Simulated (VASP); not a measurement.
NMR shielding calculation, with input and output: CdSe (part 1 of 2)

The run: NMR shielding calculation of CdSe (P6₃mc, 4 atoms in the cell). Method and program: Kohn-Sham DFT of a periodic cell, PBE, VASP PAW PBE potentials, recommended, no spin polarisation (VASP 6.6.1).

The structure derives from an entry of the Crystallography Open Database.

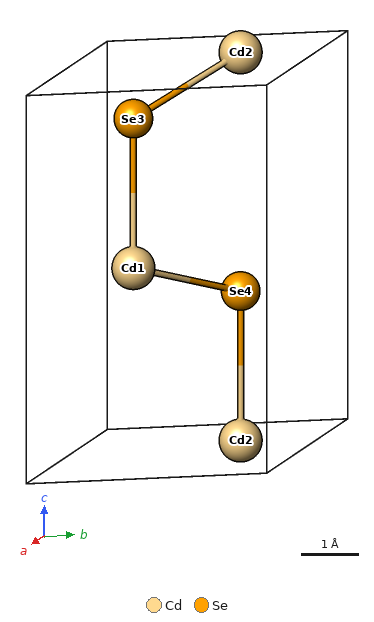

*The structure as given in the input (ball-and-stick view of the cell of the calculation, seen slightly off an axis; atoms are numbered from 1 in the order of the input).*

Near neighbours in the crystal (not all of them lie inside the picture): Cd has 4 Se at 2.61 to 2.70 Å; Se has 4 Cd at 2.61 to 2.70 Å.

## Summary

```csv
quantity,value
outcome,converged
space group (tolerance 0.01 Å),P6₃mc (186)
electrons treated,36
Fermi energy of the self-consistent step,1.058 eV
hardware,"1 thread of Intel Xeon (Granite Rapids), 128 GiB of memory available, shared host"
```

## INCAR
```
PREC = Accurate
ENCUT = 520
EDIFF = 1E-8
ISMEAR = 0
SIGMA = 0.02
LREAL = F
LASPH = T
NELM = 100
ALGO = Normal
ISIF = 2
LWAVE = F
LCHARG = F
GGA = PE
LCHIMAG = T
DQ = 0.001
ICHIBARE = 1
LNMR_SYM_RED = T
```

## KPOINTS
```
Automatic mesh
0
Gamma
  5 5 3
```

## POSCAR
```
CdSe
1.0
    4.3000000000      0.0000000000      0.0000000000
   -2.1500000000      3.7239092363      0.0000000000
    0.0000000000      0.0000000000      7.0200000000
Cd Se
2 2
Direct
    0.6666666667      0.3333333333      0.5000000000
    0.3333333333      0.6666666667      0.0000000000
    0.6666666667      0.3333333333      0.8850000000
    0.3333333333      0.6666666667      0.3850000000
```

Launched with:
```bash
cat potpaw_PBE.64/Cd/POTCAR potpaw_PBE.64/Se/POTCAR > POTCAR
mpirun -np 1 vasp_std > vasp.out
```

## OSZICAR
```
N       E                     dE             d eps       ncg     rms          rms(c)
DAV:   1     0.246805069345E+03    0.24681E+03   -0.17345E+04   440   0.148E+03
DAV:   2     0.833153121070E+00   -0.24597E+03   -0.24016E+03   512   0.351E+02
DAV:   3    -0.115496882355E+02   -0.12383E+02   -0.12352E+02   518   0.803E+01
DAV:   4    -0.116470296604E+02   -0.97341E-01   -0.97327E-01   506   0.711E+00
DAV:   5    -0.116478807007E+02   -0.85104E-03   -0.85101E-03   548   0.601E-01    0.889E+00
DAV:   6    -0.109238825179E+02    0.72400E+00   -0.16390E+00   518   0.130E+01    0.695E+00
DAV:   7    -0.108916225996E+02    0.32260E-01   -0.64610E-01   506   0.448E+00    0.263E+00
DAV:   8    -0.108890031750E+02    0.26194E-02   -0.78083E-02   452   0.313E+00    0.399E-01
DAV:   9    -0.108888336676E+02    0.16951E-03   -0.11462E-02   512   0.140E+00    0.148E-01
DAV:  10    -0.108889210962E+02   -0.87429E-04   -0.11765E-03   488   0.430E-01    0.784E-02
[... 252 further cycles ...]
RMM:   2    -0.161940312024E+03   -0.60917E+01   -0.21348E+01  1367   0.114E+01
RMM:   3    -0.162308673601E+03   -0.36836E+00   -0.31009E-01  1351   0.166E+00
RMM:   4    -0.162324757424E+03   -0.16084E-01   -0.52926E-02  1365   0.360E-01
RMM:   5    -0.162326537108E+03   -0.17797E-02   -0.27570E-03  1363   0.767E-02
RMM:   6    -0.162326675476E+03   -0.13837E-03   -0.55307E-04  1312   0.196E-02
RMM:   7    -0.162326691333E+03   -0.15857E-04   -0.32340E-05  1102   0.453E-03
RMM:   8    -0.162326692876E+03   -0.15439E-05   -0.71064E-06   814   0.133E-03
RMM:   9    -0.162326693072E+03   -0.19559E-06   -0.58988E-07   506   0.434E-04
RMM:  10    -0.162326693095E+03   -0.23357E-07   -0.11964E-07   420   0.254E-04
RMM:  11    -0.162326693099E+03   -0.36636E-08   -0.11919E-08   352   0.206E-04
       N       E                     dE             d eps       ncg     rms
RLQ:   1    -0.907084445315E+01   -0.90708E+01   -0.22545E+01   885   0.494E+01
RLQ:   2    -0.941231517361E+01   -0.34147E+00   -0.55633E-01  1248   0.272E+00
RLQ:   3    -0.942314742946E+01   -0.10832E-01   -0.17777E-02  1254   0.356E-01
RLQ:   4    -0.942361592682E+01   -0.46850E-03   -0.93705E-04  1252   0.589E-02
RLQ:   5    -0.942364611771E+01   -0.30191E-04   -0.74072E-05  1242   0.133E-02
RLQ:   6    -0.942364879620E+01   -0.26785E-05   -0.64195E-06   892   0.307E-03
RLQ:   7    -0.942364901485E+01   -0.21866E-06   -0.51027E-07   616   0.857E-04
RLQ:   8    -0.942364903787E+01   -0.23020E-07   -0.53033E-08   372   0.333E-04
RLQ:   9    -0.942364903961E+01   -0.17329E-08   -0.37686E-09   259   0.212E-04
```

## Parts of OUTCAR
```
PREC = Accurate
   ENCUT = 520
   EDIFF = 1E-8
   ISMEAR = 0
   LREAL = F
   LASPH = T
   NELM = 100
   ISIF = 2
   GGA = PE

 ion  position               nearest neighbor table
   1  0.667  0.333  0.500-   4 2.61   4 2.61   4 2.61   3 2.70
   2  0.333  0.667  0.000-   3 2.61   3 2.61   3 2.61   4 2.70
   3  0.667  0.333  0.885-   2 2.61   2 2.61   2 2.61   1 2.70
   4  0.333  0.667  0.385-   1 2.61   1 2.61   1 2.61   2 2.70

  LATTYP: Found a hexagonal cell.
 ALAT       =     4.3000000000
 C/A-ratio  =     1.6325581395

  Lattice vectors:

 A1 = (   4.3000000000,   0.0000000000,   0.0000000000)
 A2 = (  -2.1500000000,   3.7239092363,   0.0000000000)
 A3 = (   0.0000000000,   0.0000000000,   7.0200000000)

Analysis of symmetry for initial positions (statically):
=====================================================================
 Subroutine PRICEL returns:
 Original cell was already a primitive cell.

 Routine SETGRP: Setting up the symmetry group for a
 hexagonal supercell.

 Subroutine GETGRP returns: Found 12 space group operations
 (whereof  6 operations were pure point group operations)
 out of a pool of 24 trial point group operations.

The static configuration has the point symmetry C_3v.
 The point group associated with its full space group is C_6v.

Analysis of symmetry for dynamics (positions and initial velocities):
=====================================================================
 Subroutine PRICEL returns:
 Original cell was already a primitive cell.

 Routine SETGRP: Setting up the symmetry group for a
 hexagonal supercell.

 Subroutine GETGRP returns: Found 12 space group operations
 (whereof  6 operations were pure point group operations)
 out of a pool of 24 trial point group operations.

The dynamic configuration has the point symmetry C_3v.
 The point group associated with its full space group is C_6v.

 Subroutine INISYM returns: Found 12 space group operations
 (whereof  6 operations are pure point group operations),
 and found     1 'primitive' translations

----------------------------------------------------------------------------------------

                                     Primitive cell

  volume of cell :     112.4099

  direct lattice vectors                    reciprocal lattice vectors
     4.300000000  0.000000000  0.000000000     0.232558140  0.134267504  0.000000000
    -2.150000000  3.723909236  0.000000000     0.000000000  0.268535009  0.000000000
     0.000000000  0.000000000  7.020000000     0.000000000  0.000000000  0.142450142

  length of vectors
     4.300000000  4.300000000  7.020000000     0.268535009  0.268535009  0.142450142

  position of ions in fractional coordinates (direct lattice)
     0.666666667  0.333333333  0.500000000
     0.333333333  0.666666667  0.000000000
     0.666666667  0.333333333  0.885000000
     0.333333333  0.666666667  0.385000000

  ion indices of the primitive-cell ions
   primitive index   ion index
                 1           1
                 2           2
                 3           3
                 4           4

----------------------------------------------------------------------------------------

 KPOINTS: Automatic mesh

Automatic generation of k-mesh.
 Grid dimensions read from file:
 generate k-points for:    5    5    3

 Generating k-lattice:

  Cartesian coordinates                     Fractional coordinates (reciprocal lattice)
     0.046511628  0.026853501  0.000000000     0.200000000  0.000000000  0.000000000
     0.000000000  0.053707002  0.000000000     0.000000000  0.200000000  0.000000000
     0.000000000  0.000000000  0.047483381     0.000000000  0.000000000  0.333333333

  Length of vectors
     0.053707002  0.053707002  0.047483381

  Shift w.r.t. Gamma in fractional coordinates (k-lattice)
     0.000000000  0.000000000  0.000000000

 Subroutine IBZKPT returns following result:
 ===========================================

 Found     10 irreducible k-points:

 Following reciprocal coordinates:
            Coordinates               Weight
  0.000000  0.000000  0.000000      1.000000
  0.200000  0.000000  0.000000      6.000000
  0.400000  0.000000  0.000000      6.000000
  0.200000  0.200000  0.000000      6.000000
  0.400000  0.200000  0.000000      6.000000
  0.000000  0.000000  0.333333      2.000000
  0.200000  0.000000  0.333333     12.000000
  0.400000  0.000000  0.333333     12.000000
  0.200000  0.200000  0.333333     12.000000
  0.400000  0.200000  0.333333     12.000000
   k-points           NKPTS =     10   k-points in BZ     NKDIM =     10   number of bands    NBANDS=     22
   number of dos      NEDOS =    301   number of ions     NIONS =      4
   total plane-waves  NPLWV =  55296
   dimension x,y,z NGX =    32 NGY =   32 NGZ =   54
   dimension x,y,z NGXF=    64 NGYF=   64 NGZF=  108
   ions per type =               2   2
   NGX,Y,Z   is equivalent  to a cutoff of  12.37, 12.37, 12.79 a.u.
   NGXF,Y,Z  is equivalent  to a cutoff of  24.74, 24.74, 25.58 a.u.
 SYSTEM =  unknown system
   PREC   = accura    normal or accurate (medium, high low for compatibility)
   ISTART =      0    job   : 0-new  1-cont  2-samecut
   ICHARG =      2    charge: 1-file 2-atom 10-const
   ISPIN  =      1    spin polarized calculation?
   LNONCOLLINEAR =      F non collinear calculations
   LSORBIT =      F    spin-orbit coupling
   LASPH  =      T    aspherical Exc in radial PAW
   ENCUT  =  520.0 eV  38.22 Ry    6.18 a.u.   8.00  8.00 13.05*2*pi/ulx,y,z
   NELM   =    100;   NELMIN=  2; NELMDL= -5     # of ELM steps
   EDIFF  = 0.1E-07   stopping-criterion for ELM
   LREAL  =      F    real-space projection
   EDIFFG = 0.1E-06   stopping-criterion for IOM
   NSW    =      0    number of steps for IOM
   IBRION =     -1    ionic relax: 0-MD 1-quasi-New 2-CG
   NFREE  =      0    steps in history (QN), initial steepest desc. (CG)
   ISIF   =      2    stress and relaxation
   ISYM   =      2    0-nonsym 1-usesym 2-fastsym
   POTIM  = 0.5000    time-step for ionic-motion
   TEBEG  =    0.0;   TEEND  =   0.0 temperature during run
   PSTRESS=    0.0 pullay stress
   NELECT =      36.0000    total number of electrons
   NUPDOWN=      -1.0000    fix difference up-down
   EMIN   =  10.00;   EMAX   =-10.00  energy-range for DOS
   EFERMI =   0.00;   METHOD = LEGACY
   ISMEAR =     0;   SIGMA  =   0.02  broadening in eV -4-tet -1-fermi 0-gaus
   EFERMI_NEDOS =   21; number of points for ismear=-14 and -15
   IALGO  =     38    algorithm
   IMIX   =      4    mixing-type and parameters
     AMIX     =   0.40;   BMIX     =  1.00
     AMIX_MAG =   1.60;   BMIX_MAG =  1.00
  volume/ion in A,a.u.               =      28.10       189.64
  Fermi-wavevector in a.u.,A,eV,Ry     =   1.120059  2.116604 17.068937  1.254531
  Thomas-Fermi vector in A             =   2.256702
   LORBIT       =      0    0 simple, 1 ext, 2 COOP (PROOUT), +10 PAW based schemes
   GGA     = PE    functional components
   LHFCALC =     F    Hartree Fock is set to
   AEXX    =    0.0000 exact exchange contribution
   IVDW    =     0    specifies the selected vdW correction
   LEPSILON=     F    determine dielectric tensor
   LRPA    =     F    only Hartree local field effects (RPA)
 non-spin polarized calculation
 Gauss-broadening in eV      SIGMA  =   0.02
  energy-cutoff  :      520.00
  volume of cell :      112.41
 maximum number of plane-waves:      3047
 NGX is ok and might be reduce to    32
   NGX = 15   NGY = 15   NGZ = 27

 number of electron      35.9999998 magnetization

 Free energy of the ion-electron system (eV)
  ---------------------------------------------------
  ext. energy  EPLUGINS =         0.00000000
  ---------------------------------------------------
  free energy    TOTEN  =       -10.88902289 eV

  energy without entropy =      -10.88902289  energy(sigma->0) =      -10.88902289

 E-fermi :   1.0577     XC(G=0):  -8.8795     alpha+bet : -6.4374

 val. band max:        0.9421679376   @ k =   0.0000   0.0000   0.0000
 cond. band min:       1.6419298020   @ k =   0.0000   0.0000   0.0000
 fundamental gap:      0.6997618643
 Fermi energy:         1.0576823598
```
